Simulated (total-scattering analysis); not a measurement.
# Partial pair functions of liquid NiAl₂O₄

Liquid NiAl₂O₄ at 3330 K, in a periodic box of 448 atoms; classical molecular dynamics, Morse and Coulomb pair potential with partial charges (Pedone, Malavasi, Menziani, Cormack and Segre, J. Phys. Chem. B 110, 11780 (2006)). The density is 3.36 g/cm³. All curves are averages over 5.2 ps.

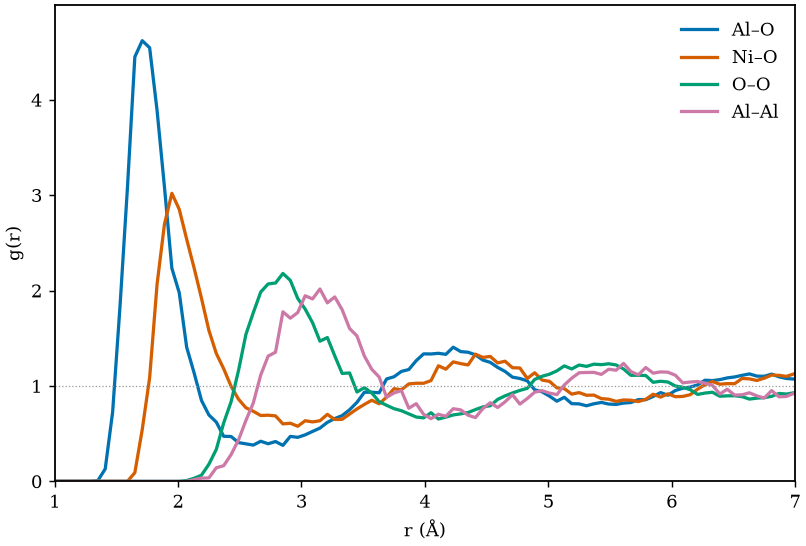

Al–Ni and Ni–Ni are left out.

**How far apart are the nearest Al–O neighbours?** 1.74 Å, where the Al–O curve has its first maximum.

**Up to what distance does the first shell of O around Al reach?** To the first minimum, 2.64 Å.

**Each Al has 4.46 O neighbours in that shell. The sample holds 28.6 % Al and 57.1 % O atoms. How many Al surround each O?** 4.46 × 28.6/57.1 = 2.23, since both counts are of the same pairs.

Unless a measurement is named, the values are calculated.

Measured cost: 86 s on 1 thread of AMD EPYC 9R45 (Zen 5), shared host (LAMMPS, dynamics of 58137 steps in all, Al2NiO4, 448 atoms).
